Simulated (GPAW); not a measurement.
# Li K ELNES/XANES of LiAl3 (Pm-3m) from DFT, part 2 of 3

What does one-electron theory with a core hole give for the Li K edge of LiAl3 (Pm-3m)?

GPAW 26.7.0; X-ray absorption from dipole matrix elements to empty bands, plane-wave PAW LDA.

So far. Step 2 (Ground state of the crystal): The mesh shows no gap, so the system is treated as a metal and the core electron is put at the Fermi level (neutral cell). Step 3 (Spectrum without a core hole, Li atom 4): Main maxima below 24 eV (height): 5.2 eV (0.68), 7.6 eV (1.08), 9.9 eV (1.29) and 17.1 eV (1.55). A K edge sees empty p states on the absorber.

### 5. Spectrum with XCH, Li atom 4

The holes are 5.7 Å apart. In GPAW the data set carries the hole's charge, so charge=0 means a charged cell and charge=-1 a neutral one. The excited electron is kept in the cell, where it fills the lowest empty states and screens the hole. After the field has converged, empty bands are computed with the density fixed and the dipole matrix elements are summed.

xas.py

```python
import numpy as np
from ase import Atoms
from ase.parallel import parprint, paropen
from gpaw import GPAW, PW, FermiDirac, Mixer, MixerDif, setup_paths
from gpaw.test import gen
setup_paths.insert(0, '.')
gen('Li', name='fch1s', xcname='LDA', corehole=(1, 0, 1), write_xml=True)
from gpaw.mpi import world
world.barrier()

atoms = Atoms('Al6Li2',
    cell=[[3.995837, 0, 3.995837],
     [0, 3.995837, 3.995837],
     [-3.995837, 0, 3.995837]],
    scaled_positions=[[0, 0.5, 0],
     [0.5, 0.5, 0.5],
     [0.5, 0, 0],
     [0, 0, 0.5],
     [0, 0.5, 0.5],
     [0.5, 0.5, 0],
     [0, 0, 0],
     [0.5, 0, 0.5]],
    pbc=True)
atoms.calc = calc = GPAW(legacy_gpaw=True, mode=PW(500, force_complex_dtype=True), xc='LDA', setups={6: 'fch1s'},
    kpts={'size': (6, 6, 6), 'gamma': True}, occupations=FermiDirac(0.1),
    charge=-1, mixer=Mixer(0.1, 5, 50), maxiter=150,
    convergence={'density': 0.0001, 'eigenstates': 1e-6}, txt='scf.txt')
energy = atoms.get_potential_energy() + calc.get_reference_energy()
ef = calc.get_fermi_level()
out = dict(energy=energy, fermi=ef, forces=atoms.get_forces().tolist())
parprint(f'all-electron energy {energy:.4f} eV, Fermi level {ef:.4f} eV')
ev = np.array([[calc.get_eigenvalues(k, s) for k in range(len(calc.get_ibz_k_points()))] for s in range(calc.get_number_of_spins())])
out['homo'], out['lumo'], out['counts'] = ev[ev < ef].max(), ev[ev > ef].min(), sorted(set((ev < ef).sum((0, 2)).tolist()))
out['filled'] = (ev[:, 0] < ef).sum(1).tolist()

from ase.units import Ha
from gpaw.xas import dipole_matrix_elements
nb = int(calc.get_number_of_electrons() / 2) + 79
top, nb = nb, nb + 8 + nb // 12
nscf = calc.fixed_density(kpts={'size': (8, 8, 8), 'gamma': True}, nbands=nb,
    convergence={'bands': top, 'eigenstates': 5e-3}, maxiter=60, txt='nscf.txt')
cell = atoms.cell.array
ops = [cell.T @ U.T @ np.linalg.inv(cell.T) for U in nscf.wfs.kd.symmetry.op_scc]
E = np.arange(-6, 34, 0.1)
fwhm = np.interp(E, [4, 25], [0.9, 3.5])
Y, X, zero, highest = 0, 0, 1e9, 1e9
for spin in range(nscf.get_number_of_spins()):
    wfs = nscf.wfs
    mine = wfs.bd.get_slice()  # this rank's bands
    A = dipole_matrix_elements(wfs.setups[6])
    eps = np.zeros((wfs.kd.nibzkpts, nb))
    d = np.zeros((3, A.shape[1], wfs.kd.nibzkpts, nb), complex)
    for kpt in wfs.kpt_u:
        if kpt.s == spin and 6 in kpt.P_ani:
            eps[kpt.k, mine] = kpt.eps_n * Ha
            d[:, :, kpt.k, mine] = (kpt.weight * wfs.nspins / 2) ** 0.5 * np.inner(A, kpt.P_ani[6])
    world.sum(eps)
    world.sum(d)
    T = np.einsum('amkn,bmkn->abkn', d, d.conj()).real
    T = sum(np.einsum('ai,ijkn,bj->abkn', R, T, R) for R in ops) / len(ops)
    empty = eps > ef
    zero, highest = min(zero, eps[empty].min()), min(highest, eps[:, top - 1].min())
    lines = [(eps, T, empty)] if spin == 0 else lines + [(eps, T, empty)]
for eps, T, empty in lines:
    f = np.einsum('aakn->akn', T).reshape(3, -1)
    x = eps.ravel() - zero
    w = np.interp(x, E, fwhm) / 2.35482
    g = np.exp(-0.5 * ((E[:, None] - x) / w) ** 2) / (w * (2 * np.pi) ** 0.5)
    Y = Y + (f * empty.ravel()) @ g.T
    X = X + (f * ~empty.ravel()) @ g.T
out.update(E=E.round(2).tolist(), xas=Y.tolist(), xes=X.tolist(), zero=zero, valid=highest - zero, nk=len(eps), nb=nb)
for i in range(0, len(E), 10):
    parprint(f'{E[i]:7.2f}', *(f'{v:10.3e}' for v in Y[:, i]))
import json
with paropen('out.json', 'w') as f:
    json.dump(out, f)
```

Started as:

```bash
$ OMP_NUM_THREADS=1 mpirun -n 4 gpaw python xas.py
```

Numbers of over 12 decimals in the logs are rounded to 6 here.

The program printed:

```text
Input parameters:
  charge: -1
  convergence: {density: 0.0001,
                eigenstates: 1e-06}
  kpts: {gamma: True,
         size: (6, 6, 6)}
  maxiter: 150
  mixer: {backend: pulay,
          beta: 0.1,
          method: separate,
          nmaxold: 5,
          weight: 50}
  mode: {ecut: 500.0,
         force_complex_dtype: True,
         name: pw}
  occupations: {fixmagmom: False,
                name: fermi-dirac,
                width: 0.1}
  setups: {6: fch1s}

Initialize ...

[... PAW data sets ...]

Reference energy: -39802.356839  # eV

Spin-paired calculation

[... convergence settings ...]
Symmetries present (total): 48
  [... symmetry matrices ...]

216 k-points: 6 x 6 x 6 Monkhorst-Pack grid + [1/12,1/12,1/12]
16 k-points in the irreducible part of the Brillouin zone
       k-points in crystal coordinates                weights
   0:     0.00000000    0.00000000    0.00000000          1/216
   1:     0.16666667    0.16666667    0.00000000          8/216
   2:     0.16666667    0.16666667    0.16666667          6/216
   3:     0.33333333    0.16666667    0.00000000         12/216
   4:     0.33333333    0.33333333   -0.33333333         12/216
   5:     0.33333333    0.33333333    0.00000000          8/216
   6:     0.33333333    0.33333333    0.16666667         24/216
   7:     0.33333333    0.33333333    0.33333333          6/216
   8:     0.50000000    0.33333333   -0.33333333         24/216
   9:     0.50000000    0.33333333    0.00000000         24/216
          ...
  15:     0.50000000    0.50000000    0.50000000          3/216

Wave functions: Plane wave expansion
  Cutoff energy: 500.000 eV
  Number of coefficients (min, max): 3214, 3287
  Pulay-stress correction: 0.000000 eV/Ang^3 (de/decut=0.000000)
  Using FFTW library
  Wavefunction extrapolation:
    Improved wavefunction reuse through dual PAW basis

Occupation numbers: Fermi-Dirac:
  width: 0.1000  # eV

Eigensolver
   Davidson(niter=2)

Densities:
  Coarse grid: 30*30*30 grid
  Fine grid: 60*60*60 grid
  Total Charge: 0.000000

Density mixing:
  Method: separate
  Backend: pulay
  Linear mixing parameter: 0.1
  old densities: 5
  Width of damping distribution: 1.1
  Damping of long wavelength oscillations: 50

[... Hamiltonian set-up ...]
Number of atoms: 8
Number of atomic orbitals: 32
Number of bands in calculation: 17
Number of valence electrons: 21
Bands to converge: occupied

... initialized

Initializing position-dependent things.

Density initialized from atomic densities
Creating initial wave functions:
  17 bands from LCAO basis set

              Al

         Al        Al
            Li

              Al
       Al        Al

            Li

Atomic positions and initial magnetic moments

Positions:
   0 Al     0.000000    1.997918    1.997918    ( 0.0000,  0.0000,  0.0000)
   1 Al     0.000000    1.997918    5.993755    ( 0.0000,  0.0000,  0.0000)
   2 Al     1.997918    0.000000    1.997918    ( 0.0000,  0.0000,  0.0000)
   3 Al    -1.997918    0.000000    1.997918    ( 0.0000,  0.0000,  0.0000)
   4 Al    -1.997918    1.997918    3.995837    ( 0.0000,  0.0000,  0.0000)
   5 Al     1.997918    1.997918    3.995837    ( 0.0000,  0.0000,  0.0000)
   6 Li     0.000000    0.000000    0.000000    ( 0.0000,  0.0000,  0.0000)
   7 Li     0.000000    0.000000    3.995837    ( 0.0000,  0.0000,  0.0000)

Unit cell:
           periodic     x           y           z      points  spacing
  1. axis:    yes    3.995837    0.000000    3.995837    30     0.1538
  2. axis:    yes    0.000000    3.995837    3.995837    30     0.1332
  3. axis:    yes   -3.995837    0.000000    3.995837    30     0.1538

  Lengths:   5.650967   5.650967   5.650967
  Angles:   60.000000  90.000000  60.000000

Effective grid spacing dv^(1/3) = 0.1678

iter:   1   -42.761173
iter:   2   -41.512736   -1.66  -0.68
iter:   3   -40.508715   -1.45  -0.80
iter:   4   -40.595498   -2.08  -1.12
iter:   5   -40.499608   -2.52  -1.30
iter:   6   -40.491861   -3.21  -1.91
iter:   7   -40.491415c  -4.09  -2.07
iter:   8   -40.491343c  -5.45  -2.70
iter:   9   -40.491300c  -5.75  -2.90
iter:  10   -40.491292c  -7.11c -3.49
iter:  11   -40.491295c  -6.94c -3.64
iter:  12   -40.491285c  -7.23c -3.58
iter:  13   -40.491285c  -8.63c -4.26c

Converged after 13 iterations.

Dipole moment: (0.000000, -0.000000, -0.000000) |e|*Ang

Energy contributions relative to reference atoms: (reference = -39802.356839)

Kinetic:        +37.156689
Potential:      -28.754109
External:        +0.000000
XC:             -48.798811
Entropy (-ST):   -0.115495
Local:           -0.037306
SIC:             +0.000000
--------------------------
Free energy:    -40.549032
Extrapolated:   -40.491285

Showing only first 2 kpts
 Kpt  Band  Eigenvalues  Occupancy
  0     8      3.67737    2.00000
  0     9      3.67737    2.00000
  0    10      3.67737    2.00000
  0    11      5.05530    1.99913

  1     8      3.14256    2.00000
  1     9      3.23380    2.00000
  1    10      3.92119    2.00000
[...]
Fermi level: 5.82907

No gap
No difference between direct/indirect transitions

Forces in eV/Ang:
  0 Al    0.00000    0.00000   -0.00000
  1 Al    0.00000   -0.00000   -0.00000
  2 Al    0.00000    0.00000    0.00000
  3 Al    0.00000    0.00000    0.00000
  4 Al    0.00000    0.00000    0.00000
  5 Al   -0.00000   -0.00000   -0.00000
  6 Li    0.00000   -0.00000    0.00000
  7 Li    0.00000    0.00000   -0.00000
Scalar-relativistic atomic LDA calculation for Li (Lithium, Z=3)
Core hole in 1s state (1s occupation: 1.0)
300 radial gridpoints.
|------------------------------------------------|
|------------------------------------------------|
[... the atom generator's iteration count ...]

Energy contributions:
-------------------------
Kinetic:       +4.802428
XC:            -0.868730
Potential:     -8.792701
-------------------------
Total:         -4.859003

state      eigenvalue         ekin         rmax
-----------------------------------------------
1s^1.0 :    -3.111117     4.172383        0.342
2s^1.0 :    -0.451969     0.630045        2.146
2p^0.0 :    -0.373048     0.566752        1.896
-----------------------------------------------
(units: Bohr and Hartree)

Generating PAW setup
Kinetic energy of the core from tauc = 4.172937
Cutoffs:
rc(s)=2.000
rc(p)=2.000
rc(d)=2.000
rc(vbar)=1.800
rc(comp)=2.000
rc(nct)=2.000

Kinetic energy of the core states: 4.172383
Charge: 1.0
Core electrons: 1.0
Valence electrons: 1.0
Pseudo-core charge: 0.040575
Shape function alpha=2.500
Pseudo-electron charge 1.068451
state    eigenvalue         norm
--------------------------------
2s(1) :    -0.451969     1.027876
*s    :     0.548031
2p(0) :    -0.373048     0.945113
*p    :     0.626952
*d    :     0.000000
--------------------------------

Diagonalizing with gridspacing h=0.050

state   all-electron     PAW
-------------------------------
2s:      -0.451969    -0.451984
2p:      -0.373048    -0.373160
*d:                   -0.093511
*f:                   -0.020693
-------------------------------
all-electron energy -39842.8481 eV, Fermi level 5.8291 eV
[...]
31.00  1.812e-03  1.812e-03  1.812e-03
  32.00  2.129e-03  2.129e-03  2.129e-03
  33.00  2.165e-03  2.165e-03  2.165e-03
```

The job ended after 32 s (4 MPI ranks of Intel Xeon Platinum 8488C (Sapphire Rapids), shared host; peak memory 0.31 GiB).

The Li K spectrum, Li atom 4, excited-electron core hole (neutral cell) (energy from the lowest empty level; intensity scaled to a mean of 1 over the first 20 eV):

| E (eV) | intensity |
| --- | --- |
| -2.0 | 0.00 |
| -0.5 | 0.11 |
| 1.0 | 0.82 |
| 2.5 | 0.80 |
| 4.0 | 0.97 |
| 5.5 | 1.46 |
| 7.0 | 1.57 |
| 8.5 | 1.14 |
| 10.0 | 0.89 |
| 11.5 | 0.93 |
| 13.0 | 1.26 |
| 14.5 | 1.24 |
| 16.0 | 0.90 |
| 17.5 | 0.67 |
| 19.0 | 0.50 |
| 20.5 | 0.34 |
| 22.0 | 0.31 |
| 23.5 | 0.33 |
| 25.0 | 0.32 |
| 26.5 | 0.30 |
| 28.0 | 0.30 |
| 29.5 | 0.40 |

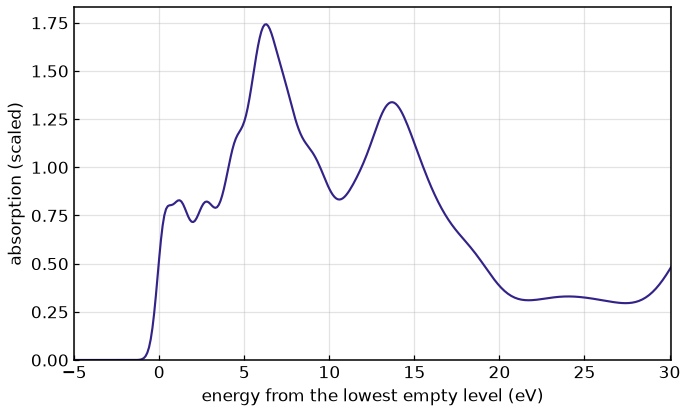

The Li K edge, Li atom 4, excited-electron core hole (neutral cell): main maxima at 1.2, 6.3 and 13.7 eV.

Main maxima below 24 eV (height): 1.2 eV (0.83), 6.3 eV (1.74) and 13.7 eV (1.34). 

The total-energy difference is 56.80 eV. One term is added: -3.34 eV, since the hole is spin-paired here and a spin-polarised one costs that much less in the free atom (computed apart). The photon energy is then 53.46 eV. The tabulated edge of the element is 54.7 eV. The functional leaves an error in such absolute values: in the free atom LDA prices this hole 1.0 eV below PBE (computed apart), and PBE is itself good to a few eV.

### 6. Spectrum with FCH, Li atom 4

The holes are 5.7 Å apart. In GPAW the data set carries the hole's charge, so charge=0 means a charged cell and charge=-1 a neutral one. The excited electron is left out and a uniform background balances the charge. After the field has converged, empty bands are computed with the density fixed and the dipole matrix elements are summed.

Changed against the first core-hole run: core hole to FCH.

Changes to xas.py since step 5:

```diff
@@ -25,3 +25,3 @@
     kpts={'size': (6, 6, 6), 'gamma': True}, occupations=FermiDirac(0.1),
-    charge=-1, mixer=Mixer(0.1, 5, 50), maxiter=150,
+    charge=0, mixer=Mixer(0.1, 5, 50), maxiter=150,
     convergence={'density': 0.0001, 'eigenstates': 1e-6}, txt='scf.txt')
```

The program printed:

```text
Input parameters:
  convergence: {density: 0.0001,
                eigenstates: 1e-06}
  kpts: {gamma: True,
         size: (6, 6, 6)}
  maxiter: 150
  mixer: {backend: pulay,
          beta: 0.1,
          method: separate,
          nmaxold: 5,
          weight: 50}
  mode: {ecut: 500.0,
         force_complex_dtype: True,
         name: pw}
  occupations: {fixmagmom: False,
                name: fermi-dirac,
[...]
*p    :     0.626952
*d    :     0.000000
--------------------------------

Diagonalizing with gridspacing h=0.050

state   all-electron     PAW
-------------------------------
2s:      -0.451969    -0.451984
2p:      -0.373048    -0.373160
*d:                   -0.093511
*f:                   -0.020693
-------------------------------
all-electron energy -39848.5922 eV, Fermi level 5.6751 eV
[...]
32.00  2.074e-03  2.074e-03  2.074e-03
  33.00  2.178e-03  2.178e-03  2.178e-03
[key lines of the parts left out:]
Converged after 15 iterations.
Dipole moment: (0.000000, -0.000000, -0.000000) |e|*Ang
Free energy:    -46.298431
Fermi level: 5.67515
```

Run time: 32 s. Hardware: 4 MPI ranks; peak memory 0.3 GiB.

| E (eV) | first run | this run |
| --- | --- | --- |
| -2.0 | 0.00 | 0.00 |
| -1.0 | 0.00 | 0.00 |
| 0.0 | 0.53 | 0.43 |
| 1.0 | 0.82 | 0.82 |
| 2.0 | 0.72 | 0.74 |
| 3.0 | 0.81 | 0.82 |
| 4.0 | 0.97 | 0.88 |
| 5.0 | 1.24 | 1.19 |
| 6.0 | 1.70 | 1.61 |
| 7.0 | 1.57 | 1.65 |
| 8.0 | 1.25 | 1.32 |
| 9.0 | 1.08 | 1.09 |
| 10.0 | 0.89 | 0.93 |
| 11.0 | 0.86 | 0.83 |
| 12.0 | 1.02 | 0.96 |
| 13.0 | 1.26 | 1.19 |
| 14.0 | 1.32 | 1.33 |
| 15.0 | 1.12 | 1.18 |
| 16.0 | 0.90 | 0.94 |
| 17.0 | 0.73 | 0.75 |
| 18.0 | 0.62 | 0.63 |
| 19.0 | 0.50 | 0.52 |
| 20.0 | 0.38 | 0.41 |
| 21.0 | 0.32 | 0.33 |
| 22.0 | 0.31 | 0.31 |
| 23.0 | 0.32 | 0.31 |
| 24.0 | 0.33 | 0.32 |
| 25.0 | 0.32 | 0.32 |
| 26.0 | 0.31 | 0.31 |
| 27.0 | 0.30 | 0.30 |
| 28.0 | 0.30 | 0.30 |
| 29.0 | 0.35 | 0.33 |
| 30.0 | 0.47 | 0.43 |

The scaled spectrum changes by 5 % r.m.s. The highest intensity below 16 eV goes from 6.3 eV (1.74) to 6.5 eV (1.74).

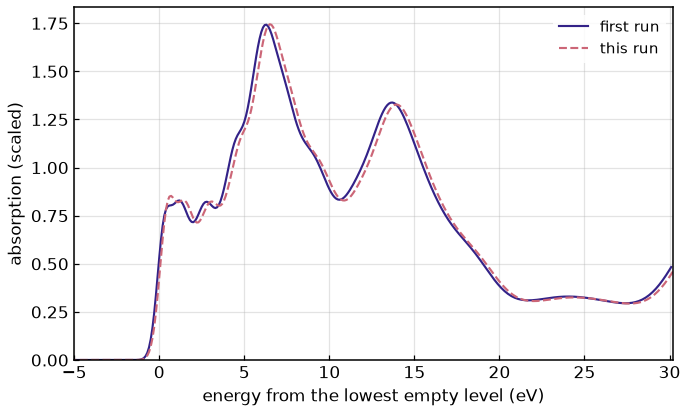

The effect of the change (core hole to FCH).

The photon energy of the zero moves by -0.06 eV.

### 7. Spectrum with HCH, Li atom 4

The holes are 5.7 Å apart. The data set carries half a charge, which charge=0 leaves uncompensated but for the background. Half a hole is Slater's transition state, a compromise that weakens the attraction. After the field has converged, empty bands are computed with the density fixed and the dipole matrix elements are summed.

Changed against the first core-hole run: core hole from full to half.

Changes to xas.py since step 6:

```diff
@@ -6,3 +6,3 @@
 setup_paths.insert(0, '.')
-gen('Li', name='fch1s', xcname='LDA', corehole=(1, 0, 1), write_xml=True)
+gen('Li', name='hch1s', xcname='LDA', corehole=(1, 0, 0.5), write_xml=True)
 from gpaw.mpi import world
@@ -23,3 +23,3 @@
     pbc=True)
-atoms.calc = calc = GPAW(legacy_gpaw=True, mode=PW(500, force_complex_dtype=True), xc='LDA', setups={6: 'fch1s'},
+atoms.calc = calc = GPAW(legacy_gpaw=True, mode=PW(500, force_complex_dtype=True), xc='LDA', setups={6: 'hch1s'},
     kpts={'size': (6, 6, 6), 'gamma': True}, occupations=FermiDirac(0.1),
```

The program printed:

```text
Input parameters:
  convergence: {density: 0.0001,
                eigenstates: 1e-06}
  kpts: {gamma: True,
         size: (6, 6, 6)}
  maxiter: 150
  mixer: {backend: pulay,
          beta: 0.1,
          method: separate,
          nmaxold: 5,
          weight: 50}
  mode: {ecut: 500.0,
         force_complex_dtype: True,
         name: pw}
  occupations: {fixmagmom: False,
                name: fermi-dirac,
[...]
*p    :     0.824369
*d    :     0.000000
--------------------------------

Diagonalizing with gridspacing h=0.050

state   all-electron     PAW
-------------------------------
2s:      -0.257231    -0.257224
2p:      -0.175631    -0.175668
*d:                   -0.021916
*f:                    0.024672
-------------------------------
all-electron energy -39877.0083 eV, Fermi level 5.6860 eV
[...]
32.00  1.968e-03  1.968e-03  1.968e-03
  33.00  2.344e-03  2.344e-03  2.344e-03
[key lines of the parts left out:]
Converged after 13 iterations.
Dipole moment: (0.000000, -0.000000, -0.000000) |e|*Ang
Free energy:    -36.813513
Fermi level: 5.68597
```

Wall time 31 s (4 MPI ranks); peak memory 0.3 GiB; 2.1 min of CPU time.

| E (eV) | first run | this run |
| --- | --- | --- |
| -2.0 | 0.00 | 0.00 |
| -1.0 | 0.00 | 0.00 |
| 0.0 | 0.53 | 0.25 |
| 1.0 | 0.82 | 0.56 |
| 2.0 | 0.72 | 0.63 |
| 3.0 | 0.81 | 0.71 |
| 4.0 | 0.97 | 0.68 |
| 5.0 | 1.24 | 0.78 |
| 6.0 | 1.70 | 0.99 |
| 7.0 | 1.57 | 1.34 |
| 8.0 | 1.25 | 1.34 |
| 9.0 | 1.08 | 1.29 |
| 10.0 | 0.89 | 1.15 |
| 11.0 | 0.86 | 0.95 |
| 12.0 | 1.02 | 0.98 |
| 13.0 | 1.26 | 1.12 |
| 14.0 | 1.32 | 1.28 |
| 15.0 | 1.12 | 1.37 |
| 16.0 | 0.90 | 1.36 |
| 17.0 | 0.73 | 1.19 |
| 18.0 | 0.62 | 0.97 |
| 19.0 | 0.50 | 0.79 |
| 20.0 | 0.38 | 0.61 |
| 21.0 | 0.32 | 0.45 |
| 22.0 | 0.31 | 0.37 |
| 23.0 | 0.32 | 0.35 |
| 24.0 | 0.33 | 0.35 |
| 25.0 | 0.32 | 0.34 |
| 26.0 | 0.31 | 0.32 |
| 27.0 | 0.30 | 0.30 |
| 28.0 | 0.30 | 0.28 |
| 29.0 | 0.35 | 0.28 |
| 30.0 | 0.47 | 0.32 |

The scaled spectrum changes by 29 % r.m.s. A shift of +1.4 eV leaves 17 %. Another feature, at 15.5 eV (1.38), becomes the highest below 16 eV; the one at 6.3 eV (1.74) is now at 7.4 eV (1.36).

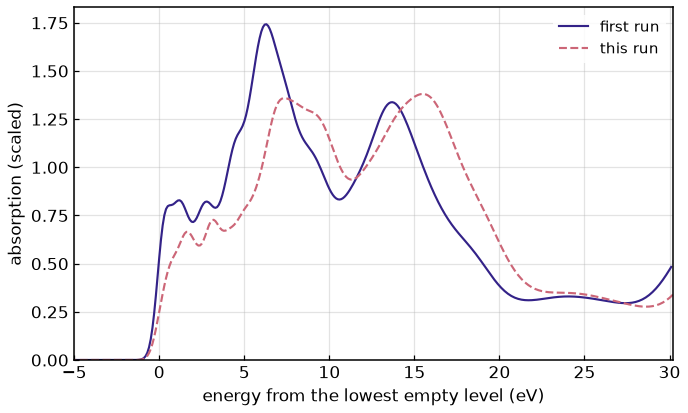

The effect of the change (core hole from full to half).

### 8. Reference energy of the cell

The cell changes for the next run, so it gets a reference energy of its own.

scf.py

```python
import numpy as np
from ase import Atoms
from ase.parallel import parprint, paropen
from gpaw import GPAW, PW, FermiDirac, Mixer, MixerDif, setup_paths
from gpaw.test import gen
setup_paths.insert(0, '.')
gen('Li', name='nch1s', xcname='LDA', corehole=(1, 0, 0), write_xml=True)
from gpaw.mpi import world
world.barrier()

atoms = Atoms('Al3Li',
    cell=[[3.995837, 0, 0],
     [0, 3.995837, 0],
     [0, 0, 3.995837]],
    scaled_positions=[[0, 0.5, 0.5],
     [0.5, 0, 0.5],
     [0.5, 0.5, 0],
     [0, 0, 0]],
    pbc=True)
atoms.calc = calc = GPAW(legacy_gpaw=True, mode=PW(500, force_complex_dtype=True), xc='LDA', setups={3: 'nch1s'},
    kpts={'size': (6, 6, 6), 'gamma': True}, occupations=FermiDirac(0.1),
    charge=0, mixer=Mixer(0.1, 5, 50), maxiter=150,
    convergence={'density': 0.0001, 'eigenstates': 1e-6}, txt='scf.txt')
energy = atoms.get_potential_energy() + calc.get_reference_energy()
ef = calc.get_fermi_level()
out = dict(energy=energy, fermi=ef, forces=atoms.get_forces().tolist())
parprint(f'all-electron energy {energy:.4f} eV, Fermi level {ef:.4f} eV')
ev = np.array([[calc.get_eigenvalues(k, s) for k in range(len(calc.get_ibz_k_points()))] for s in range(calc.get_number_of_spins())])
out['homo'], out['lumo'], out['counts'] = ev[ev < ef].max(), ev[ev > ef].min(), sorted(set((ev < ef).sum((0, 2)).tolist()))
out['filled'] = (ev[:, 0] < ef).sum(1).tolist()
import json
with paropen('out.json', 'w') as f:
    json.dump(out, f)
```

Started as:

```bash
$ OMP_NUM_THREADS=1 mpirun -n 4 gpaw python scf.py
```

The program printed:

```text
Input parameters:
  convergence: {density: 0.0001,
                eigenstates: 1e-06}
  kpts: {gamma: True,
         size: (6, 6, 6)}
  maxiter: 150
  mixer: {backend: pulay,
          beta: 0.1,
          method: separate,
          nmaxold: 5,
          weight: 50}
  mode: {ecut: 500.0,
         force_complex_dtype: True,
         name: pw}
  occupations: {fixmagmom: False,
                name: fermi-dirac,
[...]
--------------------------------
2s(1) :    -0.105610     0.995217
*s    :     0.894390
2p(0) :    -0.041382     0.995581
*p    :     0.958618
*d    :     0.000000
--------------------------------

Diagonalizing with gridspacing h=0.050

state   all-electron     PAW
-------------------------------
2s:      -0.105610    -0.105589
2p:      -0.041382    -0.041286
*d:                    0.026692
*f:                    0.061621
-------------------------------
all-electron energy -19949.7902 eV, Fermi level 5.5965 eV
[key lines of the parts left out:]
Converged after 11 iterations.
Dipole moment: (-0.000000, -0.000000, -0.000000) |e|*Ang
Free energy:    -14.957291
Fermi level: 5.59647
```

Wall time 4.1 s (4 MPI ranks); peak memory 0.17 GiB.

(Continued in part 3 of 3.)

[Banner, clock and machine lines of the logs are left out without a mark of their own.]

[Logs are printed without paths, hosts, clocks, repeated set-up lines and the standing remarks that a program may print on its own settings, such as how far it seeks lower states.]

[Hosts, paths, dates, database ids (printed as entryN), source tags and the programs' standing remarks are cut or masked in the printed files.]

[Lists of maxima count a maximum above −3 eV only where it reaches 4 % of the highest in the window and stands out from its surroundings by 2 % of it (1.5 % where it reaches 55 %); shoulders and weaker maxima are passed over, and of the rest the first, up to two pre-edge ones and the few strongest are named.]
